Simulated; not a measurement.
Consider La2FeSe2O2, space group C2/m.

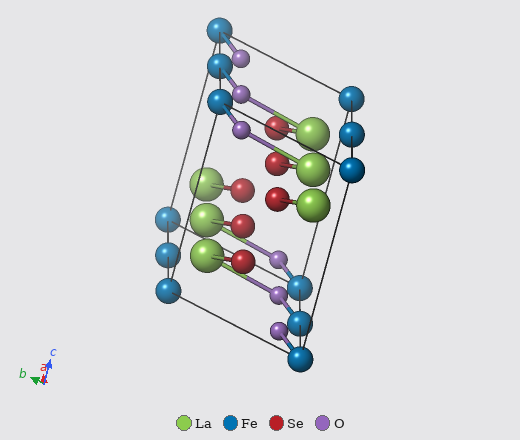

The structure (lanthanum green, iron blue, selenium red, oxygen purple). Bonds to atoms that aren't drawn are left out. Some periodic images of atoms are drawn too.

Symmetry: C2/m, No. 12, monoclinic system. The conventional cell has a = 11.355 Å, b = 3.975 Å, c = 7.189 Å, α = 90.00°, β = 121.48°, γ = 90.00°. Nearest to La lie 3 O at 2.35 to 2.42 Å and 5 Se at 3.08 to 3.31 Å. Fe has 2 O at 1.95 Å and 4 Se at 2.82 Å nearest. Nearest to Se lie 2 Fe at 2.82 Å and 5 La at 3.08 to 3.31 Å. Nearest to O lie 1 Fe at 1.95 Å and 3 La at 2.35 to 2.42 Å. Farther neighbours and most contacts between anions are not listed.

```yaml
crystal:
  lattice:
    - [11.35485, -3.97526, 0.00000]
    - [11.35485, 0.00000, 0.00000]
    - [-3.75398, 0.00000, 6.13117]
  atoms:
    - { symbol: La, position: [0.00000, 0.19312, 0.74387] }
    - { symbol: La, position: [0.50000, 0.19312, 0.74387] }
    - { symbol: La, position: [0.00000, 0.80688, 0.25613] }
    - { symbol: La, position: [0.50000, 0.80688, 0.25613] }
    - { symbol: Fe, position: [0.00000, 0.00000, 0.00000] }
    - { symbol: Fe, position: [0.50000, 0.00000, 0.00000] }
    - { symbol: Se, position: [0.00000, 0.44303, 0.68560] }
    - { symbol: Se, position: [0.50000, 0.44303, 0.68560] }
    - { symbol: Se, position: [0.00000, 0.55697, 0.31440] }
    - { symbol: Se, position: [0.50000, 0.55697, 0.31440] }
    - { symbol: O, position: [0.00000, 0.80753, 0.92031] }
    - { symbol: O, position: [0.50000, 0.80753, 0.92031] }
    - { symbol: O, position: [0.00000, 0.19247, 0.07969] }
    - { symbol: O, position: [0.50000, 0.19247, 0.07969] }
```

Level of theory: LDA; plane-wave spin-polarised DFT, collinear, default PAW files, self-consistent single point. Settings: cutoff 420 eV, 4×8×6 k-mesh, Fermi-Dirac occupations, smearing width 0.05 eV, search for lower states off, initial order antiferro q=(1/2,1/2,0) +-, supercell matrix ([2, 0, 0], [1, 1, 0], [0, 0, 1]), start orbitals atoms, PAW set soft 2, starting moments on Fe, summing to 0 μB. Functional: LDA. The cell is a computed entry of a database, at its computed volume; whether it is the phase that this substance takes at low temperature was not checked, so the results belong to this structure alone. The program's own search for lower states was off in the run that this rests on.

Q: What does the calculation give for the site moment?

Opposed moments of equal size cancel, so the cell has no net moment. Symmetry leaves 4 kinds of site among the 14 atoms, and equivalent atoms carry values of equal size. Of the site moment by atom, the largest in size is -2.99 μB, on Fe6.

Site moment by atom:

```csv
atom,site moment (μB)
La1,0.01
La2,-0.01
La3,0.01
La4,-0.01
Fe5,2.99
Fe6,-2.99
Se7,-0.09
Se8,0.09
Se9,-0.09
Se10,0.09
O11,0.07
O12,-0.07
O13,0.07
O14,-0.07
```

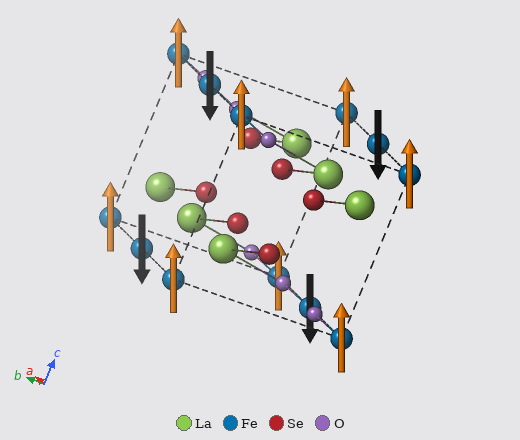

Site moment as arrows, the longest 2.99 μB. Up and down stand for the sign. Arrows give size and sign along the axis of quantisation, drawn up and down the page. The two directions have two colours.

Run time: 61 s on 4 threads of Intel Xeon Platinum 8488C (Sapphire Rapids), shared host (SCF, LDA, spin-polarised, La2FeSe2O2, 14 atoms, k-mesh 4×8×6, cutoff 420 eV).

[Logs and program files are shortened in this print: banners, set-up blocks, solver, clock and traceback lines can be left out without a mark of their own.]

[Logs are printed without paths, hosts, clocks, repeated set-up lines and the standing remarks that a program may print on its own settings, such as how far it seeks lower states.]

[Hosts, paths, dates, database ids (printed as entryN), source tags and the programs' standing remarks are cut or masked in the printed files.]

[Where a cell is said to come from a database of computed structures, the database is the Materials Project.]
